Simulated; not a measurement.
# Bands of Ca₂AsI along high-symmetry lines by LDA and r²SCAN

Ca₂AsI (space group R3̄m, No. 166), with a = 4.268 Å and c = 21.613 Å. The same cell and path were run with LDA and r²SCAN. Each set has its zero at its own valence-band top.

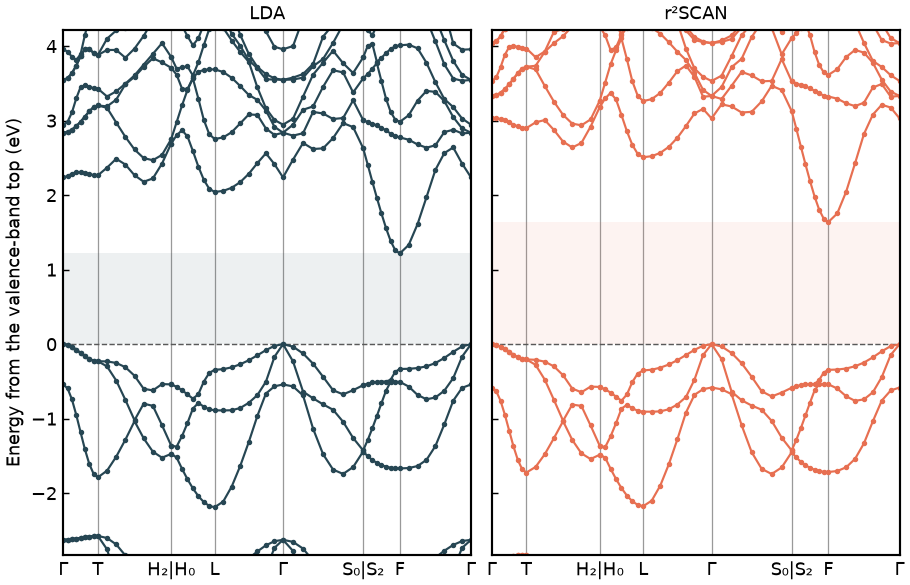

| functional | gap on the path (eV) | smallest vertical gap (eV) | valence top | conduction bottom |
| --- | --- | --- | --- | --- |
| LDA | 1.22 | 1.55 | Γ | F |
| r²SCAN | 1.64 | 1.98 | Γ | F |

r²SCAN gives the widest gap on this path, 1.64 eV, and LDA the narrowest, 1.22 eV: 0.42 eV apart. Both band edges stay at the same points. No spin–orbit coupling is included, which for I changes the bands noticeably.

Values given without a source come from calculations.

Run times and hardware (Ca2AsI, 4 atoms, k-mesh 9×9×9), all on 2 threads of Intel Xeon Platinum 8375C at 2.90GHz (Ice Lake), shared host:

| run | level | cutoff | dense mesh | wall time |
| --- | --- | --- | --- | --- |
| cell relaxation | LDA | 420 eV | – | 27 s |
| SCF, dense-mesh levels and bands, from a saved state | LDA | 420 eV | 18×18×18 | 28 s |
| SCF | r2SCAN | 500 eV | – | 14 s |
| SCF, dense-mesh levels and bands, from a saved state | r2SCAN | 500 eV | 18×18×18 | 51 s |
